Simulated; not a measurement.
**Si2H4Br radical: reading failed and doubtful runs**

3 inputs were typed for Si2H4Br radical. Each is run as it stands; the log then has to tell whether the result can be used.

Computed with an electronic-structure code, Gaussian basis. Level: the settings change from run to run.

### 1 The geometry

The geometry comes from an earlier relaxation with PBE0-D4 in a triple-zeta def2 set; it is a stationary point, not always the lowest conformer.

SMILES `[SiH3][SiH]Br`, 7 atoms, charge 0, spin multiplicity 2.

Atoms are counted from 1 here; the program's logs count them from 0.

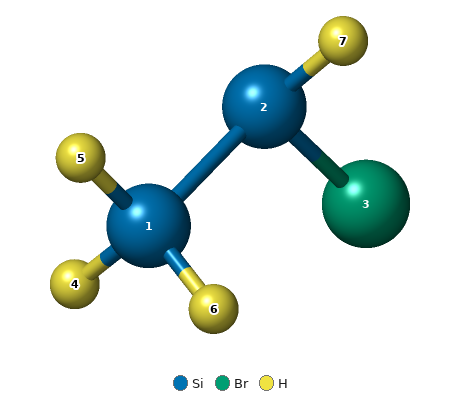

The structure; silicon blue, bromine teal, hydrogen yellow; atoms are numbered from 1 in the order of the file.

### 2 Try 1

Input file in.yaml:

```yaml
crystal:
  periodic: [true, true, true]
  atoms:
    - {symbol: Si, position_ang: [-0.829287, 0.444084, -0.363252]}
    - {symbol: Si, position_ang: [1.277650, -0.525466, -0.097933]}
    - {symbol: Br, position_ang: [1.129597, -2.307385, 1.230474]}
    - {symbol: H, position_ang: [-1.734626, -0.563442, -0.970876]}
    - {symbol: H, position_ang: [-0.695115, 1.610862, -1.275457]}
    - {symbol: H, position_ang: [-1.392667, 0.895640, 0.937752]}
    - {symbol: H, position_ang: [2.305548, 0.377706, 0.493492]}
basis:
  gaussian: {orbitals: cc-pVTZ-DK}
magnetization: {spin_polarized: true, initial_magnetization: 1}
hamiltonian: {xc: {name: PBE0}, dispersion: d4}
scf: {lower_state_search: light}
```

Command:

```
$ dft run in.yaml --threads 4 --pin off --events-out ev --progress --plain --max-ram 10444MiB
```

What it wrote:

```text
Error: YAML parse error: error: line 2 column 3: crystal: missing field `lattice` (a structure is typed as `lattice` and `atoms`, a molecule's as `atoms` in Å alone, or read from a run's directory, `checkpoint`)
 --> <input>:2:3
  |
1 | crystal:
2 |   periodic: [true, true, true]
  |   ^ crystal: missing field `lattice` (a structure is typed as `lattice` and `atoms`, a molecule's as `atoms` in Å alone, or read from a run's directory, `checkpoint`)
3 |   atoms:
4 |     - {symbol: Si, position_ang: [-0.829287, 0.444084, -0.363252]}
  |
```

Run time: 0.05 s. Hardware: 4 threads of Intel Xeon Platinum 8559C, shared host.

What is wrong: The program refused the input. The molecule is marked periodic without a cell. Fix: set periodic to false, or give a lattice.

### 3 Try 2

Input file in.yaml:

```yaml
crystal:
  periodic: [false, false, false]
  atoms:
    - {symbol: D, position_ang: [-0.829287, 0.444084, -0.363252]}
    - {symbol: Si, position_ang: [1.277650, -0.525466, -0.097933]}
    - {symbol: Br, position_ang: [1.129597, -2.307385, 1.230474]}
    - {symbol: H, position_ang: [-1.734626, -0.563442, -0.970876]}
    - {symbol: H, position_ang: [-0.695115, 1.610862, -1.275457]}
    - {symbol: H, position_ang: [-1.392667, 0.895640, 0.937752]}
    - {symbol: H, position_ang: [2.305548, 0.377706, 0.493492]}
basis:
  gaussian: {orbitals: def2-TZVPP, nuclear_model: gaussian}
magnetization: {spin_polarized: true, initial_magnetization: 1}
hamiltonian: {xc: {name: LC-wPBE}}
accuracy: high
scf: {lower_state_search: light}
output: {forces: true}
```

Launched as before.

What it wrote:

```text
Error: YAML parse error: error: line 4 column 16: `D` is not an element symbol (H … Og, case-exact)
 --> <input>:4:16
  |
2 |   periodic: [false, false, false]
3 |   atoms:
4 |     - {symbol: D, position_ang: [-0.829287, 0.444084, -0.363252]}
  |                ^ `D` is not an element symbol (H … Og, case-exact)
5 |     - {symbol: Si, position_ang: [1.277650, -0.525466, -0.097933]}
6 |     - {symbol: Br, position_ang: [1.129597, -2.307385, 1.230474]}
  |
```

Wall time 0.05 s (4 threads of Intel Xeon Platinum 8559C, shared host).

**Diagnosis.** The program refused the input. An element symbol is wrong. Fix: correct the symbol.

### 4 Try 3

Input file in.yaml:

```yaml
crystal:
  periodic: [false, false, false]
  atoms:
    - {symbol: Si, position_ang: [-1.824431, 0.976984, -0.799155]}
    - {symbol: Si, position_ang: [2.810831, -1.156024, -0.215453]}
    - {symbol: Br, position_ang: [2.485113, -5.076247, 2.707043]}
    - {symbol: H, position_ang: [-3.816178, -1.239573, -2.135926]}
    - {symbol: H, position_ang: [-1.529254, 3.543897, -2.806005]}
    - {symbol: H, position_ang: [-3.063867, 1.970408, 2.063055]}
    - {symbol: H, position_ang: [5.072206, 0.830953, 1.085683]}
basis:
  gaussian: {orbitals: cc-pVTZ-DK, final_grid: {core_spheres: 20, valence_spheres: 16, degree: 47}, point_charges: [{charge: -1.00, position_ang: [5.121, -0.207, 0.483]}]}
magnetization: {spin_polarized: true, initial_magnetization: 1}
hamiltonian: {xc: {name: HF}}
correlation: {method: rpa}
```

Same command.

What it wrote (excerpt; [...] marks lines left out):

```text
Functional definition: HF
  name "HF"
  cite "Fock, Z. Phys. 61, 126 (1930) doi:10.1007/BF01340294"
  parent pbe
[...]
953 factors; integrals over basis functions are off by at most 1.3e-3 eV
[...]
mean field -86680.53761243 eV, -3185.4510030781 hartree, gradient 2.5e-6 eV, S^2 3.690656; 32 other end points of the search recorded, 0 dependent functions left out
19 core orbitals not correlated: weight in the atoms' cores, before any rotation towards them, 1.000 or more for the frozen orbitals, at most 0.000 for the correlated occupied ones
reference -86680.53761243 eV, -3185.4510030781 hartree; 15, 14 occupied and 133, 134 virtual orbitals, 953 factors
Total energy: -86693.35436639 eV, -3185.9220100988 hartree
Relativity: scalar
```

Run time: 68 s. Hardware: 4 threads of Intel Xeon Platinum 8559C, shared host; peak memory 0.49 GiB.

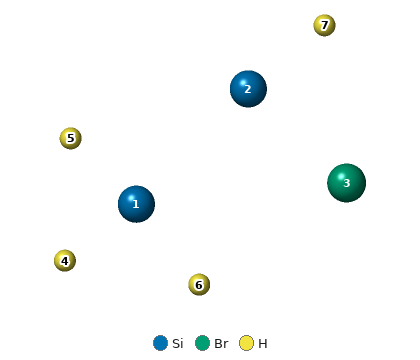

The geometry of this input.

What is wrong: The run converged, but a converged run isn't a right one. The geometry is stretched to more than twice its size. The shortest distance is 3.27 Å (Si1–H4), against 1.48 Å in the relaxed molecule. Its energy is no property of the relaxed molecule. Cure: use the relaxed coordinates, and remove the point charge.

### 5 How the tries ended

| try | level | ended | cause | time |
| --- | --- | --- | --- | --- |
| 1 | PBE0/cc-pVTZ-DK | refused | the molecule is marked periodic without a cell | 0.05 s |
| 2 | LC-wPBE/def2-TZVPP | refused | an element symbol is wrong | 0.05 s |
| 3 | RPA/cc-pVTZ-DK | converged | the geometry is stretched to more than twice its size | 68 s |

2 refused, 1 converged. A refusal costs next to no computing time. The dangerous case is the input that converges on a wrong geometry, charge, spin, basis or grid: often only a look at the input shows it.
